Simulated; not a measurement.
**Run report: LiPt, field-gradient calculation**

LiPt (2 atoms in the cell), computed with DFT, PBE, all-electron PAW with datasets made for the crystal, scalar-relativistic, no spin polarisation.

The structure derives from an entry of the Crystallography Open Database. It belongs to a series of runs on one base structure; here: atom 2 (Pt) moved by [0.084853, 0.084853, 0.0] Å, crystal datasets. Figures and captions count atoms from 1; the log counts them from 0 in places.

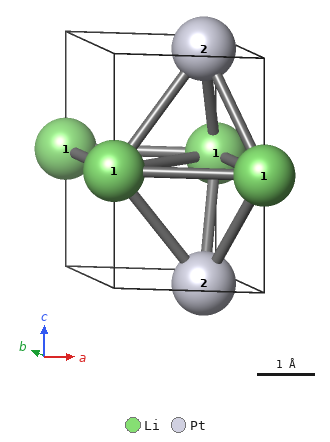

Fig. 1: The input geometry (ball-and-stick view of the cell of the calculation, seen slightly off an axis; atoms are numbered from 1 in the order of the input). Near neighbours in the crystal (not all of them lie inside the picture): Li has 6 Li at 2.73 Å and 6 Pt at 2.59 to 2.71 Å; Pt has 6 Li at 2.59 to 2.71 Å and 6 Pt at 2.73 Å.

## Input
```yaml
crystal:
  lattice:
    - [2.7280011685, 0.0, 0.0]
    - [-1.3640005842, 2.3625183135, 0.0]
    - [0.0, 0.0, 4.226]
  atoms:
    - { symbol: Li, position: [0.0, 0.0, 0.5] }
    - { symbol: Pt, position: [0.7157292932, 0.3692496686, 0.0] }
kpoints:
  mp_grid: { grid: [17, 17, 10] }
scf:
  occupations: { method: fermi_dirac, width: 0.03 }
hamiltonian:
  xc: pbe
  pseudopotentials: { kind: all_electron, datasets: crystal }
output:
  forces: true
  stress: true
  eigenvalues: true
  efg: { contact_densities: true }
```

Launch command:
```bash
dft run input.yaml --threads 1 --pin off --max-ram 2048MiB --backend cpu --events-out ev --progress --plain --runs-dir out
```

## What the program printed
```
hamiltonian.pseudopotentials.datasets: crystal makes datasets for this crystal and solves the spheres of its atoms anew in each pass: cutoff 260.0 eV, the density's 1040.0 eV; recipe 32fd916ff175.33, for an error of 0.50 meV an atom under PBE, 1.0 meV for the cell; an energy difference from a run of another recipe may be off by several times the error for the cell, under r2SCAN by more, where some 0.1 meV an atom stays at smaller errors; Li in spheres of 1.222 Å, 3 of its electrons in bands; Pt in spheres of 1.360 Å, 18 of its electrons in bands
Pt: output.efg is read without spin–orbit coupling, which moves field gradients at and beside such atoms by some per cent and up to a factor of two; PAW files take it under magnetization.noncollinear and magnetization.spin_orbit
Engine: dft, x86_64-unknown-linux-gnu
Pseudopotentials: kind: all_electron
Pseudopotential: Li, paw, valence charge 3, recommended cutoff 260 eV (normal), crystal/all_electron/pbe/scalar/gaussian/Li, Koelling and Harmon's equation, gaussian nucleus
Pseudopotential: Pt, paw, valence charge 18, recommended cutoff 260 eV (normal), crystal/all_electron/pbe/scalar/gaussian/Pt, Koelling and Harmon's equation, gaussian nucleus
Functional definition: PBE
  parameter kappa = 0.804
  parameter beta = 0.06672455060314922
  exchange = pbe_x(kappa = kappa, mu = beta*pi^2/3)
  correlation = pbe_c(beta = beta)
Crystal: 2 atoms, lattice volume = 27.236 Å³
Basis set: ecut = 260 eV, 263 PW (Γ), exchange–correlation on 30×30×48 points (8 copies of the dense FFT grid, shifted against one another)
Bands: 15, of which v1, the nominal top of the filled ones, is band 11 counted from 1 (10 counted from 0)
Symmetry: 2 space group operations
Space group: Pm (ITA 6), of the structure as read, at distance tolerance 3.0e-5 Å
k-points: 870 of 2890 (time reversal used)
Non-local potential: Li, projectors of the file, l = 0: 3, l = 1: 1
Non-local potential: Pt, projectors of the file, l = 0: 2, l = 1: 2, l = 2: 2
PAW form: soft (Blöchl's): semilocal exchange-correlation on the pseudo side does not see the compensation charge
PAW one-centre angular grid: Li, 110 points (default); XC on its mesh's 2081 points in the sphere
PAW one-centre angular grid: Pt, 590 points (default); XC on its mesh's 1813 points in the sphere
Initial density: superposition of atomic densities (neutral atoms: chi_scale 0, normalization atom)
Initial wavefunctions: pseudopotential atomic-orbital guess
Functional: x = pbe(κ = 0.804, μ = 0.2195149727645171), c = pbe(β = 0.06672455060314922)
iter 1 solved again at ethr=2.79e-2 eV; its pass at ethr=1.00e-1 eV (dr2=5.86e0 eV) is discarded
SCF iter   1: F=—  HF=-501164.244740 eV  |F-HF|=—  |Δ(HF+E_count)|=         —  Δρ=1.29e-1  dr2=6.00e0  ethr=2.79e-2  ⟨swp⟩=2.0  Hψ=70504  notcnv=0
preconditioner: auto → none  [metal: Δε(μ)=0.002 eV  Ē_g=10.148 eV  σ=0.030 eV  W_gap=0.02  n_scr=2 (ndim 8)  ℏωp=23.6 eV  f_vac=0.000  D(μ)=1.58/eV (n_scr^D=22)  sad-step TF]
SCF iter   2: F=—  HF=-501163.341882 eV  |F-HF|=—  |Δ(HF+E_count)|=   9.03e-1  Δρ=4.51e-2  dr2=7.01e-1  ethr=2.79e-2  ⟨swp⟩=2.4  Hψ=26442  notcnv=0  defer=10
SCF iter   3: F=—  HF=-501163.158432 eV  |F-HF|=—  |Δ(HF+E_count)|=   1.83e-1  Δρ=1.68e-2  dr2=7.43e-2  ethr=3.34e-3  ⟨swp⟩=3.3  Hψ=31836  notcnv=0  defer=16
SCF iter   4: F=—  HF=-501163.232126 eV  |F-HF|=—  |Δ(HF+E_count)|=   7.37e-2  Δρ=1.50e-2  dr2=9.28e-2  ethr=3.54e-4  ⟨swp⟩=2.4  Hψ=32615  notcnv=0  defer=119
iter 5 solved again at ethr=1.21e-6 eV; its pass at ethr=3.54e-4 eV (dr2=2.53e-4 eV) is discarded
SCF iter   5: F=—  HF=-501163.228547 eV  |F-HF|=—  |Δ(HF+E_count)|=   3.58e-3  Δρ=9.35e-4  dr2=2.57e-4  ethr=1.21e-6  ⟨swp⟩=3.0  Hψ=62242  notcnv=0  defer=17
SCF iter   6: F=—  HF=-501163.228703 eV  |F-HF|=—  |Δ(HF+E_count)|=   1.56e-4  Δρ=5.09e-4  dr2=5.59e-5  ethr=1.21e-6  ⟨swp⟩=3.0  Hψ=26833  notcnv=0  defer=3
SCF iter   7: F=—  HF=-501163.228714 eV  |F-HF|=—  |Δ(HF+E_count)|=   1.10e-5  Δρ=3.12e-4  dr2=3.49e-5  ethr=2.66e-7  ⟨swp⟩=3.0  Hψ=27015  notcnv=0
SCF iter   8: F=—  HF=-501163.228707 eV  |F-HF|=—  |Δ(HF+E_count)|=   6.64e-6  Δρ=8.64e-5  dr2=2.41e-6  ethr=1.66e-7  ⟨swp⟩=2.0  Hψ=22308  notcnv=0
SCF iter   9: F=—  HF=-501163.228707 eV  |F-HF|=—  |Δ(HF+E_count)|=   4.02e-7  Δρ=2.75e-5  dr2=2.52e-7  ethr=1.15e-8  ⟨swp⟩=2.3  Hψ=22591  notcnv=0
SCF iter  10: F=-501163.228707 eV  HF=-501163.228707 eV  |F-HF|=4.42e-9  |Δ(HF+E_count)|=   4.70e-8  Δρ=4.21e-6  dr2=5.47e-9  ethr=1.20e-9  ⟨swp⟩=2.3  Hψ=22573  notcnv=0
SCF 1 converged in 10 iterations: F = -501163.228708 eV  dr2 = 5.47e-9
  Residual-converged pass: ⟨swp⟩=3.1  Hψ=30897  notcnv=0  max |occ|·‖R‖ = 5.3e-6 eV (tolerance 5.3e-6 eV)  dr2=5.67e-9  dr2_onsite=2.72e-9  max |Δocc| = 4.5e-10
  greatest PAW one-centre occupation: 0.999 electrons in one spin orbital (limit 2), on the Pt atom at site 1 (counted from 0), in its partial waves of l = 1
```

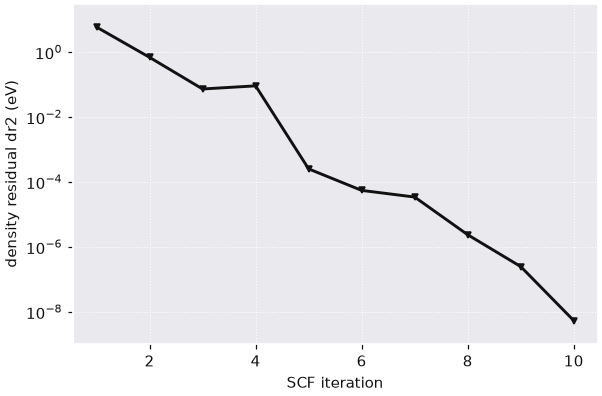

Fig. 2: Convergence of the self-consistent field: density residual dr2 against the SCF iteration. The residual falls almost steadily, with no more than small rises.

```
SCF converged after 10 iterations
Free energy (F): -501163.228708 eV
Harris-Foulkes:  -501163.228708 eV  (|F-HF|=4.42e-9)
Internal energy: -501163.226904 eV  (E = F + TS)
E sigma→0 (E₀):  -501163.227806 eV
Entropy (-TS):   -0.001804 eV (-0.902 meV/atom)
Past the cutoff: the bands carry plane waves up to 1.75 times it, of which those up to 1.5 times it add -0.000521 eV an atom, each by itself; the spheres take 0.000288 eV an atom off the energy for waves past 1.75 times it
By the cutoff:   a pressure is off by up to 0.008 GPa (1.2 times the spheres' own share and the shells' term, over an atom's volume, and 0.004 GPa: a bound that held against runs at twice the plane waves)
Past the cutoffs: a stress includes -0.0002 GPa for waves and charges beyond them, in addition to the slope of what the spheres take
In the spheres:  the bands' charges fall short by 7.5e-7 e at most (sound up to 1e-3)
Fermi energy:    17.222787 eV
--- Per-component energies (eV) ---
  E_band       = -281.035693
  E_kinetic    = 236.305295
  E_local      = -1931.273867  (includes V_loc(G=0)·N_el)
  E_nonlocal   = 121.976653
  E_hartree    = 969.752404
  E_xc         = -85.247144
  E_vxc        = -110.315265  (∫ρ·V_xc dr)
  E_paw        = -503751.276162  (= ΣΔE_a)
  E_vpaw       = -6143.297909  (= ΣTr[D̂ρ^β])
  E_ewald      = -2329.524179
  E_smearing   = -0.001804  (= −TS)
  E_closure    = 5606.060094  (closes the sum)
  Σ components = -501163.228708   (vs F -501163.228708, Δ=0.00e0)
  The terms above E_closure are by the made datasets' own strengths, without shells solved beside the bands.
--- Forces (eV/Å), atoms counted from 1 ---
  atom   1  Li     0.06089131     0.08031451     0.00000000
  atom   2  Pt    -0.06089455    -0.08031635     0.00000000
  max |Σ_I F_I| component: 3.24e-6 eV/Å
--- Stress (GPa, compression-positive) ---
        3.586754      -0.686158       0.000000
       -0.686158       4.894261       0.000000
        0.000000       0.000000       1.932917
  P = ⅓ Tr σ = 3.4713 GPa (34.713 kbar)
--- PAW observables at the nuclei: V_zz in 10²¹ V/m², potentials from the cell's mean, atoms counted from 1 ---
  atom   1  Li V_zz =    -0.219647   η = 0.0773   by run symmetry: allowed
            electrostatic potential = -178.559788 V   contact ρ = 94.815503 e/Å³
  atom   2  Pt V_zz =   +21.550786   η = 0.0669   by run symmetry: allowed
            electrostatic potential = -16117.650962 V   contact ρ = 12077677.436133 e/Å³
--- Band table (eV; the first three rows and the last of 870) ---
  k-point 0: bands = ["-81.1993", "-35.2865", "-35.2803", "-35.2706", "-28.5885", "8.7898", "12.3541", "13.7709", "13.7818", "16.1598", "16.1920", "17.3488", "24.2591"]
  k-point 1: bands = ["-81.1993", "-35.2865", "-35.2803", "-35.2709", "-28.5881", "8.8097", "12.4090", "13.7721", "13.7829", "16.1539", "16.1871", "17.0815", "24.6308"]
  k-point 2: bands = ["-81.1993", "-35.2864", "-35.2803", "-35.2716", "-28.5870", "8.8617", "12.5780", "13.7751", "13.7859", "16.1384", "16.1738", "16.4251", "25.5953"]
  k-point 869: bands = ["-81.1717", "-35.6918", "-35.3982", "-35.2170", "-28.5435", "10.9826", "12.2179", "14.9628", "15.2043", "16.4791", "18.3647", "18.5190", "23.6791"]
```

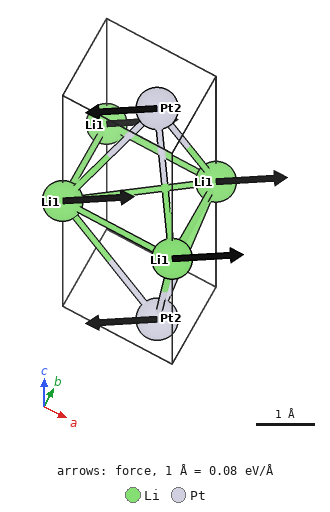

Fig. 3: Forces on the atoms as black arrows (ball-and-stick view of the cell of the calculation, seen at an oblique angle; atoms are numbered from 1 in the order of the input). The largest act on Pt2 (0.10 eV/Å); Li1 (0.10 eV/Å). The geometry is not a stationary point of this energy.

## Summary

```tsv
quantity	value
outcome	converged
space group (tolerance 0.01 Å)	Pm (6)
electrons in bands (core shells apart)	21
free energy	−501163.2287 eV
Fermi energy	17.223 eV
pressure	3.47 GPa
field gradient V_zz (10²¹ V/m²)	Li −0.22, Pt 21.55
largest force (length of the vector)	0.101 eV/Å
hardware	1 thread of an x86-64 CPU, shared host
wall time	3.4 min
peak memory	1.7 GiB
```

## Notes

Warnings of the run: the field gradients leave out spin–orbit coupling. Spin–orbit coupling is left out, which matters for Pt.
